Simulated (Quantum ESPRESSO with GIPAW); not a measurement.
**Solid-state NMR of Si3N4 by GIPAW**

Wanted: NMR shieldings for each site of Si3N4.

Program: Quantum ESPRESSO with GIPAW 8.0dev (patched build). Level of theory: DFT, PBEsol, plane-wave PAW (pslibrary 1.0.0 recipes), scalar-relativistic, GIPAW; a patched development version of the program. Results are calculated unless marked as measured.

## (1) Starting point

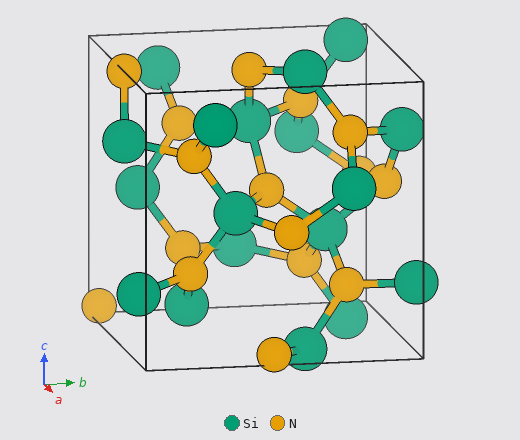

The cell as given, slightly off an axis (silicon teal, nitrogen orange). This picture shows the conventional cell, with its axes. Bonds to atoms that aren't drawn are left out. Some periodic images of atoms are drawn too.

The cell is an entry of the Crystallography Open Database; it need not be the form that is stable at ambient conditions.

A relaxation of the atoms beforehand (Quantum ESPRESSO with GIPAW) moved none by more than 0.003 Å.

## (2) The SCF step

GIPAW is a response on top of the ground state, so the wavefunctions come first. Their errors pass straight into the induced current, hence the tight threshold. No empty states are asked for: the response is solved without them. The mesh has a spacing of 0.35 Å⁻¹ at most. The PAW files were made with ld1.x from the pslibrary 1.0.0 recipes, with GIPAW reconstruction switched on.

scf.in reads:

```
&control
  calculation = 'scf'
  prefix = 'x'
  outdir = './tmp/'
  pseudo_dir = './'
/
&system
  ibrav = 0
  nat = 14
  ntyp = 2
  ecutwfc = 55
  ecutrho = 340
  nbnd = 32
/
&electrons
  conv_thr = 1.0d-10
  mixing_beta = 0.7
  electron_maxstep = 100
/
ATOMIC_SPECIES
  Si 28.085 Si.pbesol-n-kjpaw_psl.1.0.0-gipaw.UPF
  N 14.007 N.pbesol-n-kjpaw_psl.1.0.0-gipaw.UPF
CELL_PARAMETERS angstrom
  -3.23735000 3.23735000 3.23735000
  3.23735000 -3.23735000 3.23735000
  3.23735000 3.23735000 -3.23735000
ATOMIC_POSITIONS crystal
  Si 0.37500000 0.62500000 0.75000000
  Si 0.12500000 0.87500000 0.25000000
  Si 0.62500000 0.75000000 0.37500000
  Si 0.75000000 0.37500000 0.62500000
  Si 0.87500000 0.25000000 0.12500000
  Si 0.25000000 0.12500000 0.87500000
  N 0.50000000 -0.00000000 0.43720000
  N -0.00000000 0.93720000 0.50000000
  N 0.06280000 0.06280000 0.06280000
  N 0.93720000 0.50000000 0.00000000
  N -0.00000000 0.43720000 0.50000000
  N 0.50000000 -0.00000000 0.93720000
  N 0.43720000 0.50000000 0.00000000
  N 0.56280000 0.56280000 0.56280000
K_POINTS automatic
  4 4 4 0 0 0
```

On the command line:

```bash
$ mpirun -np 4 pw.x -nk 4 -in scf.in > scf.out
```

The log of the run:

```text
[...]
as large as its charge; the limit is 4.5
     Functions over the limit replaced by smooth ones with the moment of the charge, as mend_augmentation asks: 2
     This moves results (see INPUT_PW). Waves and levels in the save fit builds from 8.0dev_s219 on
     using ibrav=0 with symmetry is DISCOURAGED, use correct ibrav instead

     bravais-lattice index     =            0
     lattice parameter (alat)  =      10.5962  a.u.
     unit-cell volume          =     915.8525 (a.u.)^3
     number of atoms/cell      =           14
     number of atomic types    =            2
     number of electrons       =        64.00
     number of Kohn-Sham states=           32
     kinetic-energy cutoff     =      55.0000  Ry
     charge density cutoff     =     340.0000  Ry
     scf convergence threshold =      1.0E-10
     mixing beta               =       0.7000
     number of iterations used =            8  plain     mixing
     Exchange-correlation= SLA-PW-PSX-PSC
                           (   1   4  10   8   0   0   0)
[...]
Si                4.00    28.08500     Si( 1.00)
     N                 5.00    14.00700     N ( 1.00)

     24 Sym. Ops. (no inversion) found (21 have fractional translation)
[...]
number of k points=     8
[...]
Dense  grid:    96987 G-vectors     FFT dimensions: (  64,  64,  64)

     Smooth grid:    50357 G-vectors     FFT dimensions: (  54,  54,  54)

     Check: negative core charge=   -0.000004

     Initial potential from superposition of free atoms

     starting charge      63.9967, renormalised to      64.0000
     Starting wfcs are   56 randomized atomic wfcs

     Self-consistent Calculation

     iteration #  1     ecut=    55.00 Ry     beta= 0.70
     Davidson diagonalization with overlap
     ethr =  1.00E-02,  avg # of iterations =  2.0

     total energy              =    -495.86616865 Ry
     estimated scf accuracy    <       3.76863485 Ry

     iteration #  2     ecut=    55.00 Ry     beta= 0.70
     Davidson diagonalization with overlap
     ethr =  5.89E-03,  avg # of iterations =  2.2

     total energy              =    -497.13397361 Ry
     estimated scf accuracy    <       1.84416254 Ry

     iteration #  3     ecut=    55.00 Ry     beta= 0.70
     Davidson diagonalization with overlap
     ethr =  2.88E-03,  avg # of iterations =  2.0

     total energy              =    -497.37747256 Ry
     estimated scf accuracy    <       0.03206719 Ry

[...]
total energy              =    -497.39832179 Ry
[...]
iteration # 13     ecut=    55.00 Ry     beta= 0.70
     Davidson diagonalization with overlap
     ethr =  3.40E-12,  avg # of iterations =  2.6

     total energy              =    -497.39832179 Ry
     estimated scf accuracy    <          2.0E-10 Ry

     iteration # 14     ecut=    55.00 Ry     beta= 0.70
     Davidson diagonalization with overlap
     ethr =  3.16E-13,  avg # of iterations =  4.4

     End of self-consistent calculation
     [one-electron energies left out]

!    total energy              =    -497.39832179 Ry
     total all-electron energy =     -4348.204127 Ry
     estimated scf accuracy    <          3.9E-12 Ry

     The total energy is the sum of the following terms:
     one-electron contribution =       8.12376170 Ry
     hartree contribution      =      40.55454599 Ry
     xc contribution           =     -83.89067430 Ry
     ewald contribution        =    -193.91166245 Ry
     one-center paw contrib.   =    -268.27429273 Ry

     convergence has been achieved in  14 iterations
[...]
JOB DONE.
```

Wall time 70 s (4 MPI ranks of Arm Neoverse N1, shared host); peak memory 0.83 GiB; 4.6 min of CPU time.

It converged in 14 cycles to an estimated accuracy of 4e-12 Ry, on 8 irreducible k-points.

## (3) Magnetic response

A uniform field breaks periodicity, so gipaw.x applies it as a wave of small q and takes the limit. It solves for the first-order states, builds the induced current and gets the field at each nucleus by Biot–Savart; the PAW spheres add what the smooth waves miss near the nuclei. pawproj makes the reconstruction use the PAW data sets' own projectors.

nmr.in reads:

```
&inputgipaw
  job = 'nmr'
  prefix = 'x'
  tmp_dir = './tmp/'
  restart_mode = 'from_scratch'
  verbosity = 'low'
  q_gipaw = 0.01
  spline_ps = .true.
  conv_threshold = 1.0d-11
  use_nmr_macroscopic_shape = .false.
  pawproj(1) = .true.
  pawproj(2) = .true.
/
```

On the command line:

```bash
$ mpirun -np 4 gipaw.x -in nmr.in > nmr.out
```

The log of the run:

```text
[banner, memory and clock lines left out]
[a note of our patched build left out]

     Parallelizing q-star over 1 images

     IMPORTANT: XC functional enforced from input :
     Exchange-correlation= PBESOL
                           (   1   4  10   8   0   0   0)
     Any further DFT definition will be discarded
     Please, verify this is what you really want

     In N.pbesol-n-kjpaw_psl.1.0.0-gipaw.UPF the largest augmentation function (projectors 1 and 4, L = 1) is 9.4 times
     as large as its charge; the limit is 4.5
     Functions over the limit replaced by smooth ones with the moment of the charge, as in the saved run: 2

     Check: negative core charge=   -0.000004
[...]
alpha_pv=     36.3313 eV

     spline_ps is .false., expect some extrapolation errors

     q-space interpolation up to    66.00 Rydberg

     GIPAW job: nmr
     NMR macroscopic correction: no
[...]
Computing the magnetic susceptibility     isolve=0    ethr=  0.1000E-10
     Starting from scratch
     k-point #    1 of     8      pool #  1    cpu time:       2.3
[...]
End of magnetic susceptibility calculation

     f-sum rule (1st term):
           -63.1757          0.0000         -0.0000
             0.0000        -63.1757          0.0000
            -0.0000         -0.0000        -63.1757

     f-sum rule (2nd term):
            -1.0206         -0.0000         -0.0000
            -0.0000         -1.0206         -0.0000
            -0.0000         -0.0000         -1.0206

     f-sum rule (should be   -64.1933):
           -64.1963          0.0000         -0.0000
             0.0000        -64.1963          0.0000
            -0.0000         -0.0000        -64.1963

[... susceptibilities left out ...]
     Contributions to the NMR chemical shifts: -------------------------------

     Macroscopic shape contribution in ppm:                    0.00
             0.0000          0.0000          0.0000
             0.0000          0.0000          0.0000
             0.0000          0.0000          0.0000

     Core contribution in ppm:

     Atom  1  Si  pos: (  0.577350  0.288675  0.144338)  core sigma:         836.91
     Atom  2  Si  pos: (  0.577350 -0.288675  0.433013)  core sigma:         836.91
     Atom  3  Si  pos: (  0.288675  0.144338  0.577350)  core sigma:         836.91
     Atom  4  Si  pos: (  0.144338  0.577350  0.288675)  core sigma:         836.91
     Atom  5  Si  pos: ( -0.288675  0.433013  0.577350)  core sigma:         836.91
     Atom  6  Si  pos: (  0.433013  0.577350 -0.288675)  core sigma:         836.91
     Atom  7  N   pos: ( -0.036258  0.541093  0.036258)  core sigma:         235.22
     Atom  8  N   pos: (  0.829768 -0.252418  0.252418)  core sigma:         235.22
     Atom  9  N   pos: (  0.036258  0.036258  0.036258)  core sigma:         235.22
     Atom 10  N   pos: ( -0.252418  0.252418  0.829768)  core sigma:         235.22
     Atom 11  N   pos: (  0.541093  0.036258 -0.036258)  core sigma:         235.22
     Atom 12  N   pos: (  0.252418  0.829768 -0.252418)  core sigma:         235.22
     Atom 13  N   pos: (  0.036258 -0.036258  0.541093)  core sigma:         235.22
     Atom 14  N   pos: (  0.324933  0.324933  0.324933)  core sigma:         235.22

     Bare contribution in ppm:

     Atom  1  Si  pos: (  0.577350  0.288675  0.144338)  bare sigma:         -31.53
[...]
Atom  2  Si  pos: (  0.577350 -0.288675  0.433013)  bare sigma:         -31.53
[...]
Atom  3  Si  pos: (  0.288675  0.144338  0.577350)  bare sigma:         -31.53
[...]
Atom  4  Si  pos: (  0.144338  0.577350  0.288675)  bare sigma:         -31.53
[...]
Atom  5  Si  pos: ( -0.288675  0.433013  0.577350)  bare sigma:         -31.53
[...]
Atom  6  Si  pos: (  0.433013  0.577350 -0.288675)  bare sigma:         -31.53
[...]
Atom  7  N   pos: ( -0.036258  0.541093  0.036258)  bare sigma:           2.21
[...]
Atom  8  N   pos: (  0.829768 -0.252418  0.252418)  bare sigma:           2.21
[...]
Atom  9  N   pos: (  0.036258  0.036258  0.036258)  bare sigma:           2.21
[...]
Atom 10  N   pos: ( -0.252418  0.252418  0.829768)  bare sigma:           2.21
[...]
Atom 11  N   pos: (  0.541093  0.036258 -0.036258)  bare sigma:           2.21
[...]
Atom 12  N   pos: (  0.252418  0.829768 -0.252418)  bare sigma:           2.21
[...]
Atom 13  N   pos: (  0.036258 -0.036258  0.541093)  bare sigma:           2.21
[...]
Atom 14  N   pos: (  0.324933  0.324933  0.324933)  bare sigma:           2.21
[...]
Diamagnetic contribution in ppm:

     Atom  1  Si  pos: (  0.577350  0.288675  0.144338)  dia sigma:           1.80
[...]
Atom  2  Si  pos: (  0.577350 -0.288675  0.433013)  dia sigma:           1.80
[...]
Atom  3  Si  pos: (  0.288675  0.144338  0.577350)  dia sigma:           1.80
[...]
Atom  4  Si  pos: (  0.144338  0.577350  0.288675)  dia sigma:           1.80
[...]
Atom  5  Si  pos: ( -0.288675  0.433013  0.577350)  para sigma:        -443.09
[...]
Atom  6  Si  pos: (  0.433013  0.577350 -0.288675)  para sigma:        -443.09
[...]
Atom  7  N   pos: ( -0.036258  0.541093  0.036258)  para sigma:         -84.30
[...]
Atom  8  N   pos: (  0.829768 -0.252418  0.252418)  para sigma:         -84.30
[...]
Atom  9  N   pos: (  0.036258  0.036258  0.036258)  para sigma:         -84.30
[...]
Atom 10  N   pos: ( -0.252418  0.252418  0.829768)  para sigma:         -84.30
[...]
Atom 11  N   pos: (  0.541093  0.036258 -0.036258)  para sigma:         -84.30
[...]
Atom 12  N   pos: (  0.252418  0.829768 -0.252418)  para sigma:         -84.30
[...]
Atom 13  N   pos: (  0.036258 -0.036258  0.541093)  para sigma:         -84.30
[...]
Atom 14  N   pos: (  0.324933  0.324933  0.324933)  para sigma:         -84.30
[...]
Paramagnetic US occ-occ contribution in ppm:

     Atom  1  Si  pos: (  0.577350  0.288675  0.144338)  para_oo sigma:          -2.85
[...]
Atom  2  Si  pos: (  0.577350 -0.288675  0.433013)  para_oo sigma:          -2.85
[...]
Atom  3  Si  pos: (  0.288675  0.144338  0.577350)  para_oo sigma:          -2.85
[...]
Atom  4  Si  pos: (  0.144338  0.577350  0.288675)  para_oo sigma:          -2.85
[...]
Atom  5  Si  pos: ( -0.288675  0.433013  0.577350)  para_oo sigma:          -2.85
[...]
Atom  6  Si  pos: (  0.433013  0.577350 -0.288675)  para_oo sigma:          -2.85
[...]
Atom  7  N   pos: ( -0.036258  0.541093  0.036258)  para_oo sigma:          -1.11
[...]
Atom  8  N   pos: (  0.829768 -0.252418  0.252418)  para_oo sigma:          -1.11
[...]
Atom  9  N   pos: (  0.036258  0.036258  0.036258)  para_oo sigma:          -1.11
[...]
Atom 10  N   pos: ( -0.252418  0.252418  0.829768)  para_oo sigma:          -1.11
[...]
Atom 11  N   pos: (  0.541093  0.036258 -0.036258)  para_oo sigma:          -1.11
[...]
Atom 12  N   pos: (  0.252418  0.829768 -0.252418)  para_oo sigma:          -1.11
[...]
Atom 13  N   pos: (  0.036258 -0.036258  0.541093)  para_oo sigma:          -1.11
[...]
Atom 14  N   pos: (  0.324933  0.324933  0.324933)  para_oo sigma:          -1.11
[...]
Paramagnetic US L_R Q_R contribution in ppm:

     Atom  1  Si  pos: (  0.577350  0.288675  0.144338)  para_lq sigma:          10.29
[...]
Atom  2  Si  pos: (  0.577350 -0.288675  0.433013)  para_lq sigma:          10.29
[...]
Atom  3  Si  pos: (  0.288675  0.144338  0.577350)  para_lq sigma:          10.29
[...]
Atom  4  Si  pos: (  0.144338  0.577350  0.288675)  para_lq sigma:          10.29
[...]
Atom  5  Si  pos: ( -0.288675  0.433013  0.577350)  para_lq sigma:          10.29
[...]
Atom  6  Si  pos: (  0.433013  0.577350 -0.288675)  para_lq sigma:          10.29
[...]
Atom  7  N   pos: ( -0.036258  0.541093  0.036258)  para_lq sigma:         -50.71
[...]
Atom  8  N   pos: (  0.829768 -0.252418  0.252418)  para_lq sigma:         -50.71
[...]
Atom  9  N   pos: (  0.036258  0.036258  0.036258)  para_lq sigma:         -50.71
[...]
Atom 10  N   pos: ( -0.252418  0.252418  0.829768)  para_lq sigma:         -50.71
[...]
Atom 11  N   pos: (  0.541093  0.036258 -0.036258)  para_lq sigma:         -50.71
[...]
Atom 12  N   pos: (  0.252418  0.829768 -0.252418)  para_lq sigma:         -50.71
[...]
Atom 13  N   pos: (  0.036258 -0.036258  0.541093)  para_lq sigma:         -50.71
[...]
Atom 14  N   pos: (  0.324933  0.324933  0.324933)  para_lq sigma:         -50.71
[...]
Total NMR chemical shifts in ppm: ---------------------------------------
     (adopting the Simpson convention for anisotropy and asymmetry)-----------

     Atom  1  Si  pos: (  0.577350  0.288675  0.144338)  Total sigma:         371.53
           363.0056        -13.1148          0.0000
            13.1148        363.0056          0.0000
             0.0000          0.0000        388.5922

     Si      1    anisotropy:     25.59    eta:    0.0000
[...]
Atom  2  Si  pos: (  0.577350 -0.288675  0.433013)  Total sigma:         371.53
[... its tensor is left out ...]
     Atom  3  Si  pos: (  0.288675  0.144338  0.577350)  Total sigma:         371.53
[... its tensor is left out ...]
     Atom  4  Si  pos: (  0.144338  0.577350  0.288675)  Total sigma:         371.53
[... its tensor is left out ...]
     Atom  5  Si  pos: ( -0.288675  0.433013  0.577350)  Total sigma:         371.53
[... its tensor is left out ...]
     Atom  6  Si  pos: (  0.433013  0.577350 -0.288675)  Total sigma:         371.53
[... its tensor is left out ...]
     Atom  7  N   pos: ( -0.036258  0.541093  0.036258)  Total sigma:         108.45
           108.4465         11.4641        -20.2094
            20.2094        108.4465        -11.4641
           -11.4641        -20.2094        108.4465

     N       7    anisotropy:     47.51    eta:    0.0000
[...]
Atom  8  N   pos: (  0.829768 -0.252418  0.252418)  Total sigma:         108.45
[... its tensor is left out ...]
     Atom  9  N   pos: (  0.036258  0.036258  0.036258)  Total sigma:         108.45
[... its tensor is left out ...]
     Atom 10  N   pos: ( -0.252418  0.252418  0.829768)  Total sigma:         108.45
[... its tensor is left out ...]
     Atom 11  N   pos: (  0.541093  0.036258 -0.036258)  Total sigma:         108.45
[... its tensor is left out ...]
     Atom 12  N   pos: (  0.252418  0.829768 -0.252418)  Total sigma:         108.45
[... its tensor is left out ...]
     Atom 13  N   pos: (  0.036258 -0.036258  0.541093)  Total sigma:         108.45
[... its tensor is left out ...]
     Atom 14  N   pos: (  0.324933  0.324933  0.324933)  Total sigma:         108.45
[... its tensor is left out ...]
```

Wall time 9.8 min (4 MPI ranks); peak memory 0.49 GiB.

[end of part 1 of 2]

[Banner, clock, file and message-heading lines were taken out of the pw.x and gipaw.x logs.]

[Logs are printed without paths, hosts, clocks, repeated set-up lines and the standing remarks that a program may print on its own settings, such as how far it seeks lower states.]

[Hosts, paths, dates, database ids (printed as entryN), source tags and the programs' standing remarks are cut or masked in the printed files.]

[Where no reference line passes its bar on scatter, no shift is given, so a measured shift of this compound may stand uncompared.]
